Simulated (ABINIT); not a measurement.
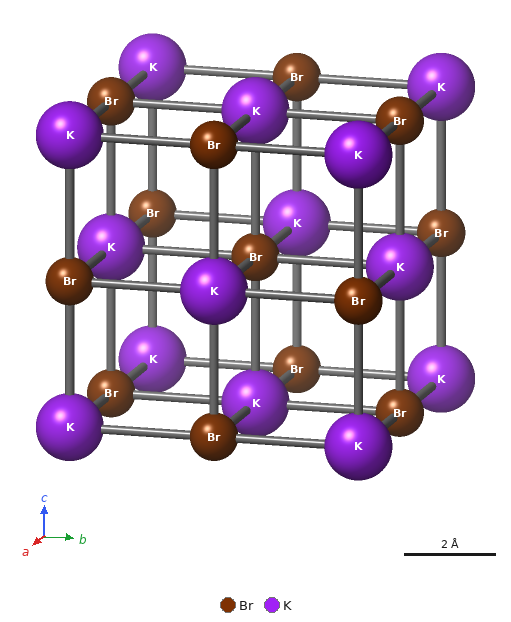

**Figure 1.** The structure (ball-and-stick view of the cell 4 times as large as that of the calculation, set on its symmetry axes, seen slightly off an axis). Near neighbours in the crystal (not all of them lie inside the picture): Br has 6 K at 3.30 Å; K has 6 Br at 3.30 Å.

# G0W0 calculation, with input and output: KBr (part 1 of 3)

System: KBr (Fm-3m, 2 atoms in the cell).
Method: Kohn-Sham DFT of a periodic cell, LDA, PseudoDojo NC SR LDA v0.4.1 standard, G0W0, no spin polarisation (ABINIT 10.8.3).

The structure derives from an entry of the Crystallography Open Database.

## Log
```
.Version 10.8.3 of ABINIT
 DATASET    1 : space group Fm -3 m (#225); Bravais cF (face-center cubic)
================================================================================
 Values of the parameters that define the memory need for DATASET  1.
     intxc =       0    ionmov =       0      iscf =       7    lmnmax =       6
     lnmax =       6     mgfft =      48  mpssoang =       3    mqgrid =    3001
     natom =       2  nloc_mem =       1    nspden =       1   nspinor =       1
    nsppol =       1      nsym =      48    n1xccc =    2501    ntypat =       2
    occopt =       1   xclevel =       1
       mpw =        5044          nfft =      110592          nkpt =           8
================================================================================
================================================================================

 DATASET    2 : space group Fm -3 m (#225); Bravais cF (face-center cubic)
================================================================================
 Values of the parameters that define the memory need for DATASET  2.
     intxc =       0    ionmov =       0      iscf =      -2    lmnmax =       6
     lnmax =       6     mgfft =      48  mpssoang =       3    mqgrid =    3001
     natom =       2  nloc_mem =       1    nspden =       1   nspinor =       1
    nsppol =       1      nsym =      48    n1xccc =    2501    ntypat =       2
    occopt =       1   xclevel =       1
       mpw =        5044          nfft =      110592          nkpt =           8
================================================================================
================================================================================

 DATASET    3 : space group Fm -3 m (#225); Bravais cF (face-center cubic)
================================================================================
 Values of the parameters that define the memory need for DATASET  3.
     intxc =       0    ionmov =       0      iscf =       7    lmnmax =       6
     lnmax =       6     mgfft =      40  mpssoang =       3    mqgrid =    3001
     natom =       2  nloc_mem =       1    nspden =       1   nspinor =       1
    nsppol =       1      nsym =      48    n1xccc =    2501    ntypat =       2
    occopt =       1   xclevel =       1
       mpw =        2421          nfft =       64000          nkpt =           8
================================================================================
================================================================================

 DATASET    4 : space group Fm -3 m (#225); Bravais cF (face-center cubic)
================================================================================
 Values of the parameters that define the memory need for DATASET  4.
     intxc =       0    ionmov =       0      iscf =       7    lmnmax =       6
     lnmax =       6     mgfft =      48  mpssoang =       3    mqgrid =    3001
     natom =       2  nloc_mem =       1    nspden =       1   nspinor =       1
    nsppol =       1      nsym =      48    n1xccc =    2501    ntypat =       2
    occopt =       1   xclevel =       1
       mpw =        5044          nfft =      110592          nkpt =           8
================================================================================
================================================================================

--------------------------------------------------------------------------------
------------- Echo of variables that govern the present computation ------------
--------------------------------------------------------------------------------
 -outvars: echo values of preprocessed input variables --------
            acell      8.8191718382E+00  8.8191718382E+00  8.8191718382E+00 Bohr
              amu      7.99040000E+01  3.90983000E+01
           diemac      6.00000000E+00
             ecut1     3.60000000E+01 Hartree
             ecut2     3.60000000E+01 Hartree
             ecut3     2.20000000E+01 Hartree
             ecut4     3.60000000E+01 Hartree
          ecuteps1     0.00000000E+00 Hartree
          ecuteps2     0.00000000E+00 Hartree
          ecuteps3     5.00000000E+00 Hartree
          ecuteps4     5.00000000E+00 Hartree
         ecutsigx1     0.00000000E+00 Hartree
         ecutsigx2     0.00000000E+00 Hartree
         ecutsigx3     0.00000000E+00 Hartree
         ecutsigx4     3.60000000E+01 Hartree
          ecutwfn1     0.00000000E+00 Hartree
          ecutwfn2     0.00000000E+00 Hartree
          ecutwfn3     2.20000000E+01 Hartree
          ecutwfn4     3.60000000E+01 Hartree
           getden1          0
           getden2          1
           getden3          0
           getden4          0
           getscr1          0
           getscr2          0
           getscr3          0
           getscr4          3
           getwfk1          0
           getwfk2          0
           getwfk3          2
           getwfk4          2
        gwcalctyp1          0
        gwcalctyp2          0
        gwcalctyp3          1
        gwcalctyp4          1
             iscf1          7
             iscf2         -2
             iscf3          7
             iscf4          7
              ixc           7
           jdtset        1    2    3    4
         kptrlatt        4    0    0      0    4    0      0    0    4
          kptrlen      3.52766874E+01
            natom           2
            nband1          8
            nband2        110
            nband3        100
            nband4        100
           nbdbuf1          0
           nbdbuf2         10
           nbdbuf3          0
           nbdbuf4          0
           ndtset           4
          nfreqim1         -1
          nfreqim2         -1
          nfreqim3         12
          nfreqim4         -1
            ngfft1         48      48      48
            ngfft2         48      48      48
            ngfft3         40      40      40
            ngfft4         48      48      48
             nkpt           8
         nomegasi1         12
         nomegasi2         12
         nomegasi3         12
         nomegasi4         10
           npweps1          0
           npweps2          0
           npweps3        259
           npweps4        259
          npwsigx1          0
          npwsigx2          0
          npwsigx3          0
          npwsigx4       5029
            nstep1         80
            nstep2        120
            nstep3         80
            nstep4         80
             nsym          48
           ntypat           2
       omegasimax1     1.83746611E+00 Hartree
       omegasimax2     1.83746611E+00 Hartree
       omegasimax3     1.83746611E+00 Hartree
       omegasimax4     7.34986444E-01 Hartree
        optdriver1          0
        optdriver2          0
        optdriver3          3
        optdriver4          4
           prtden1          1
           prtden2          0
           prtden3          1
           prtden4          1
        prtebands           0
           prteig           0
            prtwf1          0
            prtwf2          1
            prtwf3          1
            prtwf4          1
            rprim      0.0000000000E+00  7.0710678120E-01  7.0710678120E-01
                       7.0710678120E-01  0.0000000000E+00  7.0710678120E-01
                       7.0710678120E-01  7.0710678120E-01  0.0000000000E+00
          spgroup         225
           tolvrs1     1.00000000E-12
           tolvrs2     0.00000000E+00
           tolvrs3     0.00000000E+00
           tolvrs4     0.00000000E+00
           tolwfr1     0.00000000E+00
           tolwfr2     1.00000000E-12
           tolwfr3     0.00000000E+00
           tolwfr4     0.00000000E+00
            typat      1  2
           xangst      3.2999999978E+00  3.2999999978E+00  3.2999999978E+00
                       0.0000000000E+00  0.0000000000E+00  0.0000000000E+00
            xcart      6.2360962114E+00  6.2360962114E+00  6.2360962114E+00
                       0.0000000000E+00  0.0000000000E+00  0.0000000000E+00
             xred      5.0000000000E-01  5.0000000000E-01  5.0000000000E-01
                       0.0000000000E+00  0.0000000000E+00  0.0000000000E+00
            znucl       35.00000   19.00000

================================================================================

 chkinp: Checking input parameters for consistency, jdtset=   1.

 chkinp: Checking input parameters for consistency, jdtset=   2.

 chkinp: Checking input parameters for consistency, jdtset=   3.

 chkinp: Checking input parameters for consistency, jdtset=   4.

================================================================================
== DATASET  1 ==================================================================

--- !DatasetInfo
iteration_state: {dtset: 1, }
dimensions: {natom: 2, nkpt: 8, mband: 8, nsppol: 1, nspinor: 1, nspden: 1, mpw: 5044, }
cutoff_energies: {ecut:  36.0, pawecutdg:  -1.0, }
electrons: {nelect:   1.60000000E+01, charge:   0.00000000E+00, occopt:   1.00000000E+00, tsmear:   1.00000000E-02, }
meta: {optdriver: 0, ionmov: 0, optcell: 0, iscf: 7, paral_kgb: 0, }
...

 Exchange-correlation functional for the present dataset will be:
  LDA: Perdew-Wang 92 LSD fit to Ceperley-Alder data - ixc=7
  J.P.Perdew and Y.Wang, PRB 45, 13244 (1992)

 Real(R)+Recip(G) space primitive vectors, cartesian coordinates (Bohr,Bohr^-1):
 R(1)=  0.0000000  6.2360962  6.2360962  G(1)= -0.0801784  0.0801784  0.0801784
 R(2)=  6.2360962  0.0000000  6.2360962  G(2)=  0.0801784 -0.0801784  0.0801784
 R(3)=  6.2360962  6.2360962  0.0000000  G(3)=  0.0801784  0.0801784 -0.0801784
 Unit cell volume ucvol=  4.8502979E+02 bohr^3
 Angles (23,13,12)=  6.00000000E+01  6.00000000E+01  6.00000000E+01 degrees

 getcut: wavevector=  0.0000  0.0000  0.0000  ngfft=  48  48  48
         ecut(hartree)=     36.000   => boxcut(ratio)=   2.01510

--- Pseudopotential description ------------------------------------------------
- pspini: atom type   1  psp file is ./Br.upf
  35.00000   7.00000  180309                  znucl, zion, pspdat
12 -1012 2 -1 1084                            pspcod,pspxc,lmax,lloc,mmax
     nproj     2     2     2

- pspini: atom type   2  psp file is ./K.upf
  19.00000   9.00000  180309                  znucl, zion, pspdat
12 -1012 2 -1 2170                            pspcod,pspxc,lmax,lloc,mmax
     nproj     2     2     2

   2.95347290E+02                                ecore*ucvol(ha*bohr**3)
--------------------------------------------------------------------------------

================================================================================

--- !BeginCycle
iteration_state: {dtset: 1, }
solver: {iscf: 7, nstep: 80, nline: 4, wfoptalg: 0, }
tolerances: {tolvrs: 1.00E-12, }
...

     iter   Etot(hartree)      deltaE(h)  residm     vres2
 ETOT  1  -45.815459124876    -4.582E+01 3.254E-02 8.427E+01
 ETOT  2  -45.830698973296    -1.524E-02 6.458E-06 8.049E+00
 ETOT  3  -45.831746571239    -1.048E-03 2.323E-05 1.803E-01
 ETOT  4  -45.831755202953    -8.632E-06 8.334E-07 2.168E-03
 ETOT  5  -45.831755327387    -1.244E-07 5.761E-09 2.712E-04
 ETOT  6  -45.831755356331    -2.894E-08 1.181E-09 3.382E-06
 ETOT  7  -45.831755356565    -2.342E-10 2.186E-12 1.788E-07
 ETOT  8  -45.831755356582    -1.675E-11 1.027E-12 5.916E-10
 ETOT  9  -45.831755356581     1.222E-12 4.068E-15 3.071E-11
 ETOT 10  -45.831755356582    -8.811E-13 1.399E-16 3.970E-12
 ETOT 11  -45.831755356583    -1.044E-12 1.140E-17 8.639E-14

 At SCF step   11       vres2   =  8.64E-14 < tolvrs=  1.00E-12 =>converged.

 Cartesian components of stress tensor (hartree/bohr^3)
  sigma(1 1)=  5.62569648E-05  sigma(3 2)=  0.00000000E+00
  sigma(2 2)=  5.62569648E-05  sigma(3 1)=  0.00000000E+00
  sigma(3 3)=  5.62569648E-05  sigma(2 1)=  0.00000000E+00

--- !ResultsGS
iteration_state: {dtset: 1, }
comment   : Summary of ground state results
lattice_vectors:
- [  0.0000000,   6.2360962,   6.2360962, ]
- [  6.2360962,   0.0000000,   6.2360962, ]
- [  6.2360962,   6.2360962,   0.0000000, ]
lattice_lengths: [   8.81917,    8.81917,    8.81917, ]
lattice_angles: [ 60.000,  60.000,  60.000, ] # degrees, (23, 13, 12)
lattice_volume:   4.8502979E+02
convergence: {deltae: -1.044E-12, res2:  8.639E-14, residm:  1.140E-17, diffor: null, }
etotal    :  -4.58317554E+01
entropy   :   0.00000000E+00
fermie    :  -7.36208100E-03
cartesian_stress_tensor: # hartree/bohr^3
- [  5.62569648E-05,   0.00000000E+00,   0.00000000E+00, ]
- [  0.00000000E+00,   5.62569648E-05,   0.00000000E+00, ]
- [  0.00000000E+00,   0.00000000E+00,   5.62569648E-05, ]
pressure_GPa:  -1.6551E+00
xred      :
- [  5.0000E-01,   5.0000E-01,   5.0000E-01, Br]
- [  0.0000E+00,   0.0000E+00,   0.0000E+00,  K]
cartesian_forces: # hartree/bohr
- [ -0.00000000E+00,  -0.00000000E+00,  -0.00000000E+00, ]
- [ -0.00000000E+00,  -0.00000000E+00,  -0.00000000E+00, ]
force_length_stats: {min:   0.00000000E+00, max:   0.00000000E+00, mean:   0.00000000E+00, }
...

 Integrated electronic density in atomic spheres:
 ------------------------------------------------
 Atom  Sphere_radius  Integrated_density
    1        2.00000          4.25436510
    2        2.00000          6.92005616
================================================================================

 ----iterations are completed or convergence reached----

 Mean square residual over all n,k,spin=   22.913E-19; max=  11.400E-18
 reduced coordinates (array xred) for    2 atoms
       0.500000000000      0.500000000000      0.500000000000
       0.000000000000      0.000000000000      0.000000000000
 rms dE/dt=  0.0000E+00; max dE/dt=  0.0000E+00; dE/dt below (all hartree)
    1       0.000000000000      0.000000000000      0.000000000000
    2       0.000000000000      0.000000000000      0.000000000000

 cartesian coordinates (angstrom) at end:
    1      3.29999999781112     3.29999999781112     3.29999999781112
    2      0.00000000000000     0.00000000000000     0.00000000000000

 cartesian forces (hartree/bohr) at end:
    1     -0.00000000000000    -0.00000000000000    -0.00000000000000
    2     -0.00000000000000    -0.00000000000000    -0.00000000000000
 frms,max,avg= 0.0000000E+00 0.0000000E+00   0.000E+00  0.000E+00  0.000E+00 h/b

 cartesian forces (eV/Angstrom) at end:
    1     -0.00000000000000    -0.00000000000000    -0.00000000000000
    2     -0.00000000000000    -0.00000000000000    -0.00000000000000
 frms,max,avg= 0.0000000E+00 0.0000000E+00   0.000E+00  0.000E+00  0.000E+00 e/A
 length scales=  8.819171838200  8.819171838200  8.819171838200 bohr
              =  4.666904752647  4.666904752647  4.666904752647 angstroms
 Fermi (or HOMO) energy (hartree) =  -0.00736   Average Vxc (hartree)=  -0.29437
 Eigenvalues (hartree) for nkpt=   8  k points:
 kpt#   1, nband=  8, wtk=  0.01563, kpt=  0.0000  0.0000  0.0000 (reduced coord)
  -1.01645   -0.46188   -0.41642   -0.41642   -0.41642   -0.00736   -0.00736   -0.00736
 prteigrs : prtvol=0 or 1, do not print more k-points.

--- !EnergyTerms
iteration_state     : {dtset: 1, }
comment             : Components of total free energy in Hartree
kinetic             :  1.46557282803520E+01
hartree             :  9.58923067122764E+00
xc                  : -1.14118463264291E+01
Ewald energy        : -2.93989375833300E+01
psp_core            :  6.08926078729594E-01
local_psp           : -3.64668349696002E+01
non_local_psp       :  6.59197849246737E+00
total_energy        : -4.58317553565828E+01
total_energy_eV     : -1.24714559733928E+03
band_energy         : -5.61483175138672E+00
...

 Cartesian components of stress tensor (hartree/bohr^3)
  sigma(1 1)=  5.62569648E-05  sigma(3 2)=  0.00000000E+00
  sigma(2 2)=  5.62569648E-05  sigma(3 1)=  0.00000000E+00
  sigma(3 3)=  5.62569648E-05  sigma(2 1)=  0.00000000E+00

-Cartesian components of stress tensor (GPa)         [Pressure= -1.6551E+00 GPa]
- sigma(1 1)=  1.65513705E+00  sigma(3 2)=  0.00000000E+00
- sigma(2 2)=  1.65513705E+00  sigma(3 1)=  0.00000000E+00
- sigma(3 3)=  1.65513705E+00  sigma(2 1)=  0.00000000E+00

================================================================================
== DATASET  2 ==================================================================

--- !DatasetInfo
iteration_state: {dtset: 2, }
dimensions: {natom: 2, nkpt: 8, mband: 110, nsppol: 1, nspinor: 1, nspden: 1, mpw: 5044, }
cutoff_energies: {ecut:  36.0, pawecutdg:  -1.0, }
electrons: {nelect:   1.60000000E+01, charge:   0.00000000E+00, occopt:   1.00000000E+00, tsmear:   1.00000000E-02, }
meta: {optdriver: 0, ionmov: 0, optcell: 0, iscf: -2, paral_kgb: 0, }
...

 mkfilename : getden/=0, take file _DEN from output of DATASET   1.

 Exchange-correlation functional for the present dataset will be:
  LDA: Perdew-Wang 92 LSD fit to Ceperley-Alder data - ixc=7
  J.P.Perdew and Y.Wang, PRB 45, 13244 (1992)

 Real(R)+Recip(G) space primitive vectors, cartesian coordinates (Bohr,Bohr^-1):
 R(1)=  0.0000000  6.2360962  6.2360962  G(1)= -0.0801784  0.0801784  0.0801784
 R(2)=  6.2360962  0.0000000  6.2360962  G(2)=  0.0801784 -0.0801784  0.0801784
 R(3)=  6.2360962  6.2360962  0.0000000  G(3)=  0.0801784  0.0801784 -0.0801784
 Unit cell volume ucvol=  4.8502979E+02 bohr^3
 Angles (23,13,12)=  6.00000000E+01  6.00000000E+01  6.00000000E+01 degrees

 getcut: wavevector=  0.0000  0.0000  0.0000  ngfft=  48  48  48
         ecut(hartree)=     36.000   => boxcut(ratio)=   2.01510
--------------------------------------------------------------------------------
```

Timing: the ABINIT run behind this (2 atoms in its input) needed 5.2 min of wall time on one thread of Arm Neoverse V2. Launch command: `abinit run.abi > log 2>&1`. The host was shared with other jobs, which can slow a run.
